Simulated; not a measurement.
# F vacancy in CsHgF₃: how the atoms around it move

An F vacancy in CsHgF₃, a crystal with space group Pm3̄m: charge state −1, in a supercell of 39 atoms. The atoms were relaxed with PBEsol.

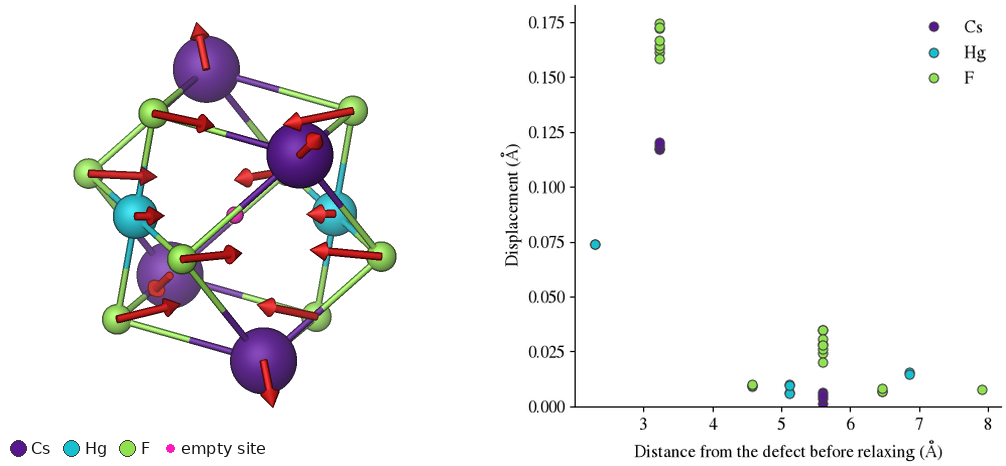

Left: the surroundings of the defect before relaxing, with arrows 9 times as long as the displacements. Right: how far each atom moves.

The nearest neighbours of the empty site are two Hg. Their distance from it shrinks from 2.29 to 2.21 Å on average. The largest displacement is 0.17 Å; beyond 4.6 Å, half the shortest distance between a defect and its periodic image, no atom moves by more than 0.04 Å.

The run (relaxation of atoms, PBEsol, Cs8Hg8F23, 39 atoms, charge -1, k-mesh 1×1×1, cutoff 420 eV) took 15 s on 4 threads of Arm Neoverse V2, shared host.
